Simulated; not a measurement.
## Monolayer T-PtSe2, strain -1 %: surface electronic structure

How far below the vacuum do the levels of monolayer T-PtSe2, strain -1 % lie, and where along the normal do they sit? Spin–orbit coupling is left out of the bands unless a step names it.

Main program and level: unnamed code; DFT, PBEsol, plane-wave PAW, scalar-relativistic; PAW set soft_1.

The database entry behind the starting cell has ideal inner coordinates that were not refined, so it need not match the best structure at ambient conditions.

## (1) Starting point

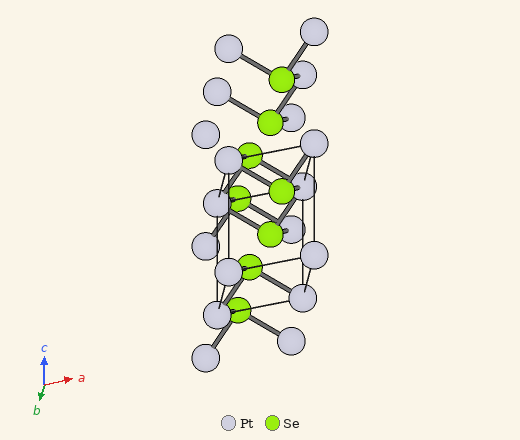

The starting structure, seen from a free direction (platinum light grey, selenium green). 1×2×2 cells are drawn. Bonds to atoms that aren't drawn are left out. Some periodic images of atoms are drawn too.

## (2) The crystal that the slab is cut from

The crystal itself, as given and without relaxation, is the reference for what the surface changes.

input.yaml

```yaml
crystal:
  lattice:
    - [3.724, 0.0, 0.0]
    - [-1.862, 3.2250786037, 0.0]
    - [0.0, 0.0, 5.062]
  atoms:
    - { symbol: Pt, position: [0.0, 0.0, 0.0] }
    - { symbol: Se, position: [0.6666666667, 0.3333333333, 0.75] }
    - { symbol: Se, position: [0.3333333333, 0.6666666667, 0.25] }
kpoints:
  mp_grid: { grid: [12, 12, 6] }
scf:
  occupations: { method: fermi_dirac, width: 0.02 }
  n_extra_bands: 12
hamiltonian:
  xc: pbesol
  pseudopotentials: { kind: paw, paw: { folder: soft_1 }, xc_functional: pbe }
output:
  forces: true
  stress: true
  dos:
    projected: true
    de: 0.05
    e_range: [-30, 12]
    nscf_kmesh: { grid: [12, 12, 8] }
```

Launch:

```console
$ dft run input.yaml --threads 4 --pin off --max-ram 11264MiB --backend cpu --events-out ev --progress --plain --runs-dir out
```

Numbers of over 12 decimals in the logs are rounded to 6 here.

Log:

```text
scf.n_extra_bands = 12 over 25 filled bands (N_el = 50.0): the run solves 37 bands
Engine: dft, x86_64-unknown-linux-gnu
Pseudopotentials: kind: paw
Pseudopotential: Pt, paw, valence charge 18, recommended cutoff 420 eV (normal), soft_1/Pt.paw
Pseudopotential: Se, paw, valence charge 16, recommended cutoff 420 eV (normal), soft_1/Se.paw
Functional definition: PBEsol
  exchange = pbesol_x
  correlation = pbesol_c
Crystal: 3 atoms, lattice volume = 60.796 Å³
Basis set: ecut = 420 eV, 1205 PW (Γ), exchange–correlation on 50×50×72 points (8 copies of the dense FFT grid, shifted against one another)
Bands: 37, of which v1, the nominal top of the filled ones, is band 25 counted from 1 (24 counted from 0)
Symmetry: 12 space group operations
Space group: P-3m1 (ITA 164), of the structure as read, at distance tolerance 3.9e-5 Å
k-points: 100 of 864
Non-local potential: Pt, projectors of the file, l = 0: 3, l = 1: 2, l = 2: 2, l = 3: 1
Non-local potential: Se, projectors of the file, l = 0: 2, l = 1: 2, l = 2: 3, l = 3: 1
PAW form: soft (Blöchl's): semilocal exchange-correlation on the pseudo side does not see the compensation charge
PAW frozen core: Pt, regenerated for the run's functional, and the local potential with it (the file was generated under x = pbe(κ = 0.804, μ = 0.219515), c = pbe(β = 0.066725))
PAW frozen core: Se, regenerated for the run's functional, and the local potential with it (the file was generated under x = pbe(κ = 0.804, μ = 0.219515), c = pbe(β = 0.066725))
PAW one-centre angular grid: Pt, 590 points (default); XC on 64 Gauss nodes
PAW one-centre angular grid: Se, 590 points (default); XC on 64 Gauss nodes
Initial density: superposition of atomic densities (chi_scale 0.1, normalization cell, long waves kept (reshape's long-wave potential 0.01 eV rms))
Initial wavefunctions: pseudopotential atomic-orbital guess
Functional: x = pbesol(κ = 0.804, μ = 0.123457), c = pbesol(β = 0.046)
SCF iter   1: F=—  HF=-23235.267948 eV  |F-HF|=—  |Δ(HF+E_count)|=         —  Δρ=5.19e-2  dr2=8.58e-1  ethr=3.10e-3  ⟨swp⟩=5.7  Hψ=15241  notcnv=0  defer=33
preconditioner: auto → LDOS  [metal: Δε(μ)=0.054 eV  Ē_g=14.327 eV  σ=0.020 eV  W_gap=0.48  n_scr=22 (ndim 8)  ℏωp=22.3 eV  f_vac=0.017  D(μ)=0.69/eV (n_scr^D=2)  β→1.0]
SCF iter   2: F=—  HF=-23235.144346 eV  |F-HF|=—  |Δ(HF+E_count)|=   1.24e-1  Δρ=2.25e-2  dr2=3.44e-1  ethr=1.72e-3  ⟨swp⟩=2.3  Hψ=7632  notcnv=0  defer=515
SCF iter   3: F=—  HF=-23235.037247 eV  |F-HF|=—  |Δ(HF+E_count)|=   1.07e-1  Δρ=3.88e-3  dr2=1.26e-2  ethr=6.89e-4  ⟨swp⟩=2.2  Hψ=6316  notcnv=0  defer=515
SCF iter   4: F=—  HF=-23235.032960 eV  |F-HF|=—  |Δ(HF+E_count)|=   4.29e-3  Δρ=9.93e-4  dr2=1.14e-3  ethr=2.52e-5  ⟨swp⟩=3.5  Hψ=7104  notcnv=0  defer=515
SCF iter   5: F=—  HF=-23235.032723 eV  |F-HF|=—  |Δ(HF+E_count)|=   2.37e-4  Δρ=1.62e-4  dr2=1.06e-5  ethr=2.27e-6  ⟨swp⟩=2.1  Hψ=4549  notcnv=0  defer=515
SCF iter   6: F=—  HF=-23235.032747 eV  |F-HF|=—  |Δ(HF+E_count)|=   2.38e-5  Δρ=2.60e-5  dr2=2.47e-7  ethr=2.11e-8  ⟨swp⟩=2.0  Hψ=4966  notcnv=0  defer=515
SCF iter   7: F=-23235.032747 eV  HF=-23235.032747 eV  |F-HF|=4.63e-9  |Δ(HF+E_count)|=   2.61e-7  Δρ=6.88e-6  dr2=3.09e-8  ethr=2.00e-10  ⟨swp⟩=9.7  Hψ=19777  notcnv=0
SCF 1 converged in 7 iterations: F = -23235.032747 eV  dr2 = 3.09e-8
  greatest PAW one-centre occupation: 1.000 electrons in one spin orbital (limit 2), on the Pt atom at site 0 (counted from 0), in its partial waves of l = 0
NSCF: frozen V_eff on 131 k-points
SCF converged after 7 iterations
Free energy (F): -23235.032747 eV
Harris-Foulkes:  -23235.032747 eV  (|F-HF|=4.63e-9)
Internal energy: -23235.031505 eV  (E = F + TS)
E sigma→0 (E₀):  -23235.032126 eV
Entropy (-TS):   -0.001242 eV (-0.414 meV/atom)
Fermi energy:    12.886094 eV
--- Per-component energies (eV) ---
  E_band       = -983.234247
  E_kinetic    = 818.703811
  E_local      = -7209.462873  (includes V_loc(G=0)·N_el)
  E_nonlocal   = -497.478809
  E_hartree    = 3528.832626
  E_xc         = -400.696553
  E_vxc        = -452.332820  (∫ρ·V_xc dr)
  E_paw        = -13519.298678  (= ΣΔE_a)
  E_vpaw       = -700.324419  (= ΣTr[D̂ρ^β])
  E_aug_tail   = 0.000401  (compensation charges beyond the density's cutoff)
  E_ewald      = -5957.935364
  E_core_change = 2.303935  (= ΣΔE_core)
  E_smearing   = -0.001242  (= −TS)
  E_closure    = 0.000000  (closes the sum)
  Σ components = -23235.032747   (vs F -23235.032747, Δ=0.00e0)
--- Forces (eV/Å), atoms counted from 1 ---
  atom   1  Pt    -0.00000000    -0.00000000     0.00000000
  atom   2  Se     0.00000000    -0.00000000    -0.30294822
  atom   3  Se    -0.00000000     0.00000000     0.30294822
  max |Σ_I F_I| component: 1.16e-18 eV/Å
--- Stress (GPa, compression-positive) ---
        2.625977      -0.000000      -0.000000
       -0.000000       2.625977       0.000000
       -0.000000       0.000000       1.131388
  P = ⅓ Tr σ = 2.1278 GPa (21.278 kbar)
--- Band table (eV; the first three rows and the last of 100) ---
  k-point 0: bands = [... 21 lower, 10.2526, 11.7714, 11.7714, 13.2490, 14.2974, 14.2974, 16.3324, 16.9250, ... 8 higher]
  k-point 1: bands = [... 21 lower, 10.2276, 11.6489, 11.6489, 12.6048, 14.5079, 14.5079, 16.5483, 17.5720, ... 8 higher]
  k-point 2: bands = [... 21 lower, 10.0858, 11.4337, 11.4337, 11.5501, 14.9288, 14.9288, 17.1332, 18.6141, ... 8 higher]
  k-point 99: bands = [... 21 lower, 8.6121, 9.1589, 10.3219, 10.3219, 14.8395, 14.8395, 19.3560, 20.0502, ... 8 higher]
```

Elapsed: 5.4 s, on 4 threads of Intel Xeon Platinum 8375C at 2.90GHz (Ice Lake), shared host; peak memory 0.54 GiB; 17 s of CPU time.

This step gave:

```
free energy                                    : -23235.0327 eV
energy at zero smearing                        : -23235.0321 eV
smearing term TS                               : 0.001242 eV
Fermi energy                                   : 12.89 eV
symmetry operations                            : 12
pressure                                       : 2.128 GPa
zero of energy                                 : Fermi level
share of occupied states in no projected shell : 0.0092 of the occupied states in the window
DOS at the Fermi level                         : 0.2838 states/eV/cell
```

Maxima picked by a test of local sharpness, so broad peaks and shoulders can be missing; peaks within 0.45 eV of a curve's cut are left out. Valence peaks, by row:

| photon energy (eV) | binding energy (eV) | height (% of the maximum within 13 eV) | main shell | its share (%) |
| --- | --- | --- | --- | --- |
| 21.2 | 6.2 | 70.44 | Pt 5d | 66.83 |
| 21.2 | 4.55 | 75.89 | Pt 5d | 76.05 |
| 21.2 | 3.45 | 100 | Pt 5d | 84.91 |
| 21.2 | 2.6 | 50.65 | Pt 5d | 59.62 |
| 21.2 | 1.95 | 50.63 | Se 4p | 53.76 |
| 150 | 13.75 | 75.33 | Se 4s | 92.81 |
| 150 | 6.2 | 77.61 | Pt 5d | 52.2 |
| 150 | 4.6 | 81.85 | Pt 5d | 60.03 |
| 150 | 3.45 | 100 | Pt 5d | 73.06 |
| 150 | 2.6 | 56.98 | Se 4p | 50.47 |
| 150 | 1.95 | 61.24 | Se 4p | 62.74 |
| 1487 | 13.75 | 29.36 | Se 4s | 81.82 |
| 1487 | 6.2 | 64.37 | Pt 5d | 76.97 |
| 1487 | 4.55 | 73.17 | Pt 5d | 83 |
| 1487 | 3.45 | 100 | Pt 5d | 89.36 |
| 1487 | 2.6 | 44.35 | Pt 5d | 71.66 |
| 1487 | 2 | 41.49 | Pt 5d | 60.34 |
| 5415 | 13.75 | 42.23 | Se 4s | 87.02 |
| 5415 | 6.2 | 62 | Pt 5d | 80.8 |
| 5415 | 4.55 | 72.04 | Pt 5d | 85.23 |
| 5415 | 3.45 | 100 | Pt 5d | 90.34 |
| 5415 | 2.6 | 41.89 | Pt 5d | 76.7 |
| 5415 | 2 | 38.03 | Pt 5d | 66.55 |

Recipe: projected DOS times atomic cross section and asymmetry factor (linear light, 54.7° from the polarisation), occupied states only, Fermi edge at 300 K, a Lorentzian width of 0.05 eV growing by 0.05 eV per eV of binding energy, and a resolution of 0.1 eV. Curves are cut 10 eV under the photon energy, above any shell that the free atom's threshold puts out of reach, or at the lower edge of the window: 11.2 eV at 21.2 eV, 17.2 eV at 150 eV, 17.2 eV at 1486.7 eV and 17.2 eV at 5414.7 eV. Matrix elements of the solid and inelastic losses aren't modelled, nor non-dipole terms, which matter above 3 keV.

How the area divides among the shells (%):

| shell | 21.2 eV | 150 eV | 1486.7 eV | 5414.7 eV |
| --- | --- | --- | --- | --- |
| Pt 6s | 0.1 | 0.9 | 0.7 | 1.5 |
| Pt 5d | 64.1 | 37.1 | 65.5 | 64.0 |
| Se 4s | 0.0 | 27.7 | 13.8 | 20.3 |
| Se 4p | 35.8 | 33.4 | 19.9 | 14.0 |

The DOS rests on a finite mesh, so a small value at the Fermi level is uncertain. At the Fermi level the DOS is 0.28 states/eV a cell, and on the broadened curves Se 4p holds 70 % of the total there.

## (3) Relaxing the atoms

System of this step: PtSe2. The cell holds 3 atoms: 2 Se and 1 Pt. Cell: a = 3.687 Å, b = 3.687 Å, c = 17.531 Å, α = 90.0°, β = 90.0°, γ = 120.0°. It derives from PtSe2. How the cell was made: sheets cut from a layered crystal; 1 sheet; biaxial strain (%): -1. Regions: L1, 1 atom (1 Se); L2, 1 atom (1 Pt); L3, 1 atom (1 Se). Vacuum lies along c.

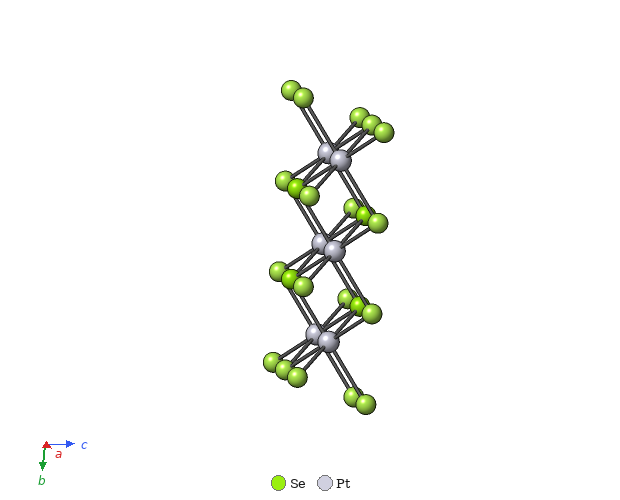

The cell of this step (selenium green, platinum light grey). 1×2×1 cells are drawn. Some periodic images of atoms are drawn too.

The cut or typed positions aren't at rest, and spectra shift with geometry, so the relaxation comes first. A dispersion term is on.

input.yaml

```yaml
crystal:
  lattice:
    - [3.68676, 0.0, 0.0]
    - [-1.84338, 3.192827818, 0.0]
    - [0.0, 0.0, 17.531]
  atoms:
    - { symbol: Se, position: [0.333333333, 0.666666667, 0.572186413] }
    - { symbol: Pt, position: [0.0, 0.0, 0.5] }
    - { symbol: Se, position: [0.666666667, 0.333333333, 0.427813587] }
kpoints:
  mp_grid: { grid: [6, 6, 1] }
scf:
  occupations: { method: fermi_dirac, width: 0.02 }
  n_extra_bands: 8
hamiltonian:
  xc: pbesol
  pseudopotentials: { kind: paw, paw: { folder: soft_1 }, xc_functional: pbe }
  dispersion: d3bj
output:
  forces: true
  write_potential: true
  volumetric_format: []
relax:
  f_tol: 0.03
  max_steps: 45
```

Log:

```text
[...]
Crystal: 3 atoms, lattice volume = 206.361 Å³
Basis set: ecut = 420 eV, 4043 PW (Γ), exchange–correlation on 50×50×240 points (8 copies of the dense FFT grid, shifted against one another)
Bands: 33, of which v1, the nominal top of the filled ones, is band 25 counted from 1 (24 counted from 0)
Symmetry: 12 space group operations
[...]
k-points: 7 of 36
[...]
SCF iter   1: F=—  HF=-23236.496116 eV  |F-HF|=—  |Δ(HF+E_count)|=         —  Δρ=4.44e-2  dr2=4.38e0  ethr=3.10e-3  ⟨swp⟩=7.6  Hψ=1091  notcnv=0
[...]
SCF iter   6: F=-23235.613318 eV  HF=-23235.613339 eV  |F-HF|=2.05e-5  |Δ(HF+E_count)|=   9.62e-5  Δρ=7.10e-5  dr2=1.50e-5  ethr=4.50e-8  ⟨swp⟩=11.0  Hψ=2066  notcnv=0
SCF 1 converged in 6 iterations: F = -23235.613318 eV  dr2 = 1.50e-5
[...]
relax step   1: F+E_penalty+E_count = -23235.61331826 eV  Δ(F+E_penalty+E_count) = +0.000e0 eV  max|allowed force component| = 4.230e-1 eV/Å  Δτ_max = 0.0000 Å  (6 SCF iters, dr2 threshold 2.25e-5 eV, accepted)
[...]
iter 1 solved again at ethr=1.13e-5 eV; its pass at ethr=3.10e-3 eV (dr2=5.67e-3 eV) is discarded
[...]
SCF iter   5: F=-23235.617085 eV  HF=-23235.617085 eV  |F-HF|=4.19e-7  |Δ(HF+E_count)|=   2.34e-6  Δρ=3.42e-5  dr2=2.22e-6  ethr=2.24e-8  ⟨swp⟩=11.9  Hψ=2050  notcnv=0
SCF 2 converged in 5 iterations: F = -23235.617085 eV  dr2 = 2.22e-6
relax step   2: F+E_penalty+E_count = -23235.61708524 eV  Δ(F+E_penalty+E_count) = -3.767e-3 eV  max|allowed force component| = 3.499e-1 eV/Å  Δτ_max = 0.0625 Å  (5 SCF iters, dr2 threshold 1.12e-5 eV, accepted)
SCF iter   1: F=—  HF=-23235.627673 eV  |F-HF|=—  |Δ(HF+E_count)|=         —  Δρ=1.11e-3  dr2=1.44e-3  ethr=2.94e-5  ⟨swp⟩=6.3  Hψ=718  notcnv=0  defer=20
[...]
SCF iter   5: F=-23235.627343 eV  HF=-23235.627343 eV  |F-HF|=1.34e-7  |Δ(HF+E_count)|=   7.67e-8  Δρ=1.46e-5  dr2=3.60e-7  ethr=1.53e-8  ⟨swp⟩=11.4  Hψ=1692  notcnv=0
SCF 3 converged in 5 iterations: F = -23235.627343 eV  dr2 = 3.60e-7
  Residual-converged pass: ⟨swp⟩=1.0  Hψ=259  notcnv=0  max |occ|·‖R‖ = 7.1e-9 eV (tolerance 1.0e-8 eV)  dr2=3.60e-7  dr2_onsite=5.26e-8  max |Δocc| = 0.0e0
relax step   3: F+E_penalty+E_count = -23235.62734344 eV  Δ(F+E_penalty+E_count) = -1.026e-2 eV  max|allowed force component| = 7.567e-3 eV/Å  Δτ_max = 0.0297 Å  (5 SCF iters, dr2 threshold 7.65e-6 eV, accepted)
[...]
SCF iter   3: F=-23235.627343 eV  HF=-23235.627343 eV  |F-HF|=1.37e-8  |Δ(HF+E_count)|=   1.09e-7  Δρ=2.71e-6  dr2=2.71e-8  ethr=2.00e-10  ⟨swp⟩=9.9  Hψ=1419  notcnv=0
SCF 4 converged in 3 iterations: F = -23235.627343 eV  dr2 = 2.71e-8
relax step   4: F+E_penalty+E_count = -23235.62734348 eV  Δ(F+E_penalty+E_count) = -4.131e-8 eV  max|allowed force component| = 7.432e-3 eV/Å  Δτ_max = 0.0000 Å  (3 SCF iters, accepted)
NSCF: frozen V_eff on 7 k-points
the band table was solved once a step of the walk had ended and its energy, with any forces and stress, was formed, with the checks that follow a solve (1416 applications of the Hamiltonian). They found nothing against the state; the energy, forces and stress were not computed again (output.eigenvalues in the input reference)
WARN: The input density's exchange-correlation potential varies sharply where the density is thin. Do not read a vacuum level from v_tot or v_xc, or from such a field of the output density. On a cell that repeats whose density bears no net charge and no dipole along the vacuum's axis use v_es (v_loc + v_h of the components); under efield.dipole_correction with no amplitude use v_es + v_field, which holds any external [...]
SCF converged after 3 iterations
Free energy (F): -23235.627343 eV
[...]
Internal energy: -23235.627343 eV  (E = F + TS)
E sigma→0 (E₀):  -23235.627343 eV
Fermi energy:    0.269740 eV
[...]
--- Forces (eV/Å), atoms counted from 1 ---
  atom   1  Se     0.00000000    -0.00000000     0.00743190
  atom   2  Pt     0.00000000     0.00000000     0.00000000
  atom   3  Se     0.00000000     0.00000000    -0.00743190
  max |Σ_I F_I| component: 0.00e0 eV/Å
--- Band table (eV; the first three rows and the last of 7) ---
  k-point 0: bands = [... 21 lower, -1.8266, -1.2181, -0.5626, -0.5626, 2.5354, 2.5354, 4.0686, 4.6875, ... 4 higher]
  k-point 1: bands = [... 21 lower, -2.5711, -0.8066, -0.7381, -0.6338, 1.1171, 2.1873, 4.8644, 5.2497, ... 4 higher]
  k-point 2: bands = [... 21 lower, -2.9352, -1.9859, -1.4432, -1.1524, 1.2951, 2.1409, 4.4223, 6.0288, ... 4 higher]
  k-point 6: bands = [... 21 lower, -3.1980, -2.9258, -1.5580, -1.5580, 1.2707, 1.2707, 5.6385, 7.6610, ... 4 higher]
--- Relaxed structure (4 steps of the walk, 4 accepted, 0 SCFs on fresh bases) ---
  F+E_penalty+E_count = -23235.62734348 eV   max|allowed force component| = 7.432e-3 eV/Å
  atoms:
    - { symbol: Se, position: [0.333333, 0.666667, 0.574059] }
    - { symbol: Pt, position: [0, 0, 0.5] }
    - { symbol: Se, position: [0.666667, 0.333333, 0.425941] }
```

The job ended after 2.4 s (4 threads; peak memory 0.57 GiB).

Step by step:

| step | energy less that of the first step (eV) | largest force component (eV/Å) |
| --- | --- | --- |
| 1 | 0.0000 | 0.4230 |
| 2 | -0.0038 | 0.3499 |
| 3 | -0.0140 | 0.0076 |
| 4 | -0.0140 | 0.0074 |

The run keeps the 12 symmetry operations that it works with, so distortions that break them were not tested.

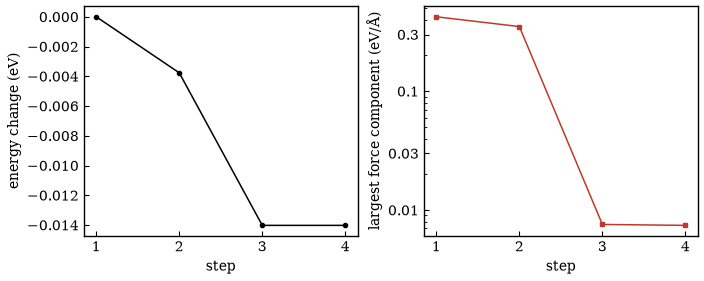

Energy and largest force along the relaxation.

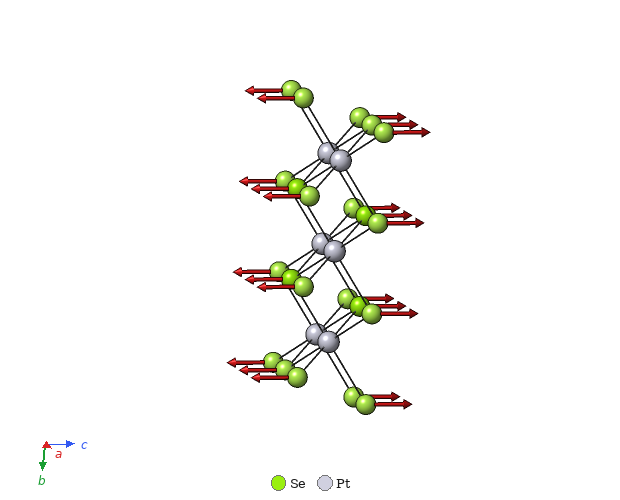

Displacements in the relaxation, exaggerated; the longest in the cell stands for 0.03 Å. 1×2×1 cells are drawn. Some periodic images of atoms are drawn too.

The atoms that moved most (Å):

| atom | dx | dy | dz | length |
| --- | --- | --- | --- | --- |
| Se3 | 0.000 | 0.000 | -0.033 | 0.033 |
| Se1 | 0.000 | 0.000 | 0.033 | 0.033 |

Final coordinates:

```xyz
3
Lattice="3.6868 0.0000 0.0000 -1.8434 3.1928 0.0000 0.0000 0.0000 17.5310" Properties=species:S:1:pos:R:3
Se    0.0000    2.1286   10.0638
Pt    0.0000    0.0000    8.7655
Se    1.8434    1.0643    7.4672
```

This step gave:

| Property | Result |
| --- | --- |
| free energy | -23235.6273 eV |
| Fermi energy | 0.2697 eV |
| gap on the k-mesh | 1.680 eV |
| ionisation potential, upper face | 5.720 eV |
| upper vacuum level less the lowest empty level (Kohn–Sham affinity) | 4.040 eV |
| ionisation potential, lower face | 5.720 eV |

The relaxation ends 4.7 meV an atom lower, with a largest force component of 0.0074 eV/Å.

(Continued in part 2 of 3.)

[Logs are printed without paths, hosts, clocks, repeated set-up lines and the standing remarks that a program may print on its own settings, such as how far it seeks lower states.]

[Hosts, paths, dates, database ids (printed as entryN), source tags and the programs' standing remarks are cut or masked in the printed files.]

[Maps of the electrostatic potential energy from the program leave out the sawtooth potential of an applied field or a dipole correction, so their vacuum need not be flat; work functions include it.]
